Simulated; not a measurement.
**Cu₃O: single-point calculation (part 1 of 3)**

System: Cu₃O (slab, 4 atoms in the cell).
Method: DFT, r2SCAN, plane waves, PAW, spin-polarised.

The structure derives from a Materials Project entry. Some settings of this run were made unusual or wrong on purpose. Figures and captions count atoms from 1; the log counts them from 0 in places.

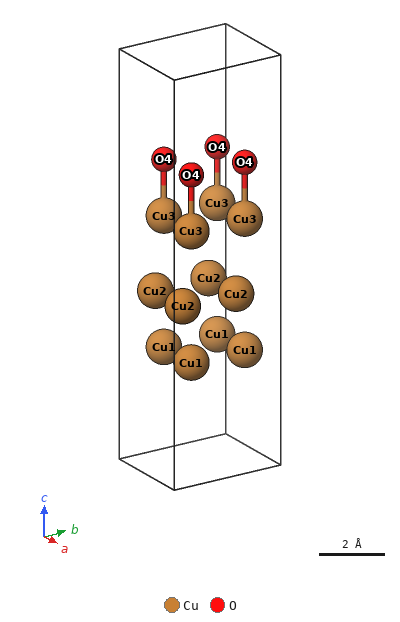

*The structure (ball-and-stick view of the 2 × 2 repeat of the cell, with the vacuum cut short, seen slightly off an axis; atoms are numbered from 1 in the order of the input). An atom can appear more than once, as a periodic image.*

Input file
```yaml
crystal:
  lattice:
    - [2.5305027254, 0.0, 0.0]
    - [-1.2652513627, 2.1914796445, 0.0]
    - [0.0, 0.0, 23.1298555601]
  atoms:
    - { symbol: Cu, position: [0.3333333333, 0.6666666667, 0.3674904055] }
    - { symbol: Cu, position: [0.6666666667, 0.3333333333, 0.4567751091] }
    - { symbol: Cu, position: [0.3333333333, 0.6666666667, 0.5461395891] }
    - { symbol: O, position: [0.3333333333, 0.6666666667, 0.6225960926] }
basis:
  ecutwfc: 500
kpoints:
  mp_grid: { grid: [12, 12, 1] }
hamiltonian:
  xc: r2scan
scf:
  occupations: { method: gaussian, width: 0.1 }
  max_iter: 60
output:
  forces: true
  eigenvalues: true
efield:
  axis: 3
  dipole_correction: true
  ramp_width: 0.04
magnetization:
  spin_polarized: true
  initial_magnetization: 1
```

Hardware: 2 threads of Intel Xeon @ 2.50GHz (Skylake/Cascade Lake), 189 GiB of memory available, shared host.

Run as:
```bash
dft run input.yaml --threads 2 --pin off --max-ram 5120MiB --backend cpu --events-out ev --progress --plain --runs-dir out
```

The program's output
```
Engine: dft, x86_64-unknown-linux-gnu
Pseudopotentials: kind: paw
Pseudopotential: Cu, paw, valence charge 19, recommended cutoff 500 eV (meta_gga), Cu.paw
Pseudopotential: O, paw, valence charge 6, recommended cutoff 500 eV (meta_gga), O.paw
Functional definition: r2SCAN
  parameter k0 = 0.174
  parameter k1 = 0.065
  parameter a1 = 4.9479
  exchange = r2scan_x(k0 = k0, k1 = k1, a1 = a1)
  correlation = r2scan_c
Crystal: 4 atoms, lattice volume = 128.268 Å³
Basis set: ecut = 500 eV, 3259 PW (Γ), exchange–correlation on 80×80×720 points (64 copies of the dense FFT grid, shifted against one another)
Bands: 39, of which v1, the nominal top of the filled ones, is band 32 counted from 1 (31 counted from 0)
Symmetry: 6 space group operations
k-points: 19 of 144 (time reversal used)
Non-local potential: Cu, projectors of the file, l = 0: 3, l = 1: 2, l = 2: 3, l = 3: 1
Non-local potential: O, projectors of the file, l = 0: 2, l = 1: 2, l = 2: 1
PAW form: soft (Blöchl's): semilocal exchange-correlation on the pseudo side does not see the compensation charge
PAW frozen core: Cu, regenerated for the run's functional (the file was generated under x = pbe(κ = 0.804, μ = 0.2195149727645171), c = pbe(β = 0.06672455060314922))
PAW frozen core: O, regenerated for the run's functional (the file was generated under x = pbe(κ = 0.804, μ = 0.2195149727645171), c = pbe(β = 0.06672455060314922))
PAW one-centre angular grid: Cu, 590 points (default); XC on 160 Gauss nodes
PAW one-centre angular grid: O, 302 points (default); XC on 160 Gauss nodes
Initial density: superposition of atomic densities (neutral atoms: chi_scale 0, normalization atom)
Starting moments: Σ|m| = 1 μB on 4 of 4 sites
Initial wavefunctions: pseudopotential atomic-orbital guess
Functional: x = r2scan, c = r2scan; τ floored in thin density (d = 2e-4 eV/Å³)
```

The run behind this (4 atoms in its input) needed 1.9 min on 2 threads of Intel Xeon at 2.5 GHz (Skylake/Cascade Lake). The machine was shared with other jobs. The program was a development build.
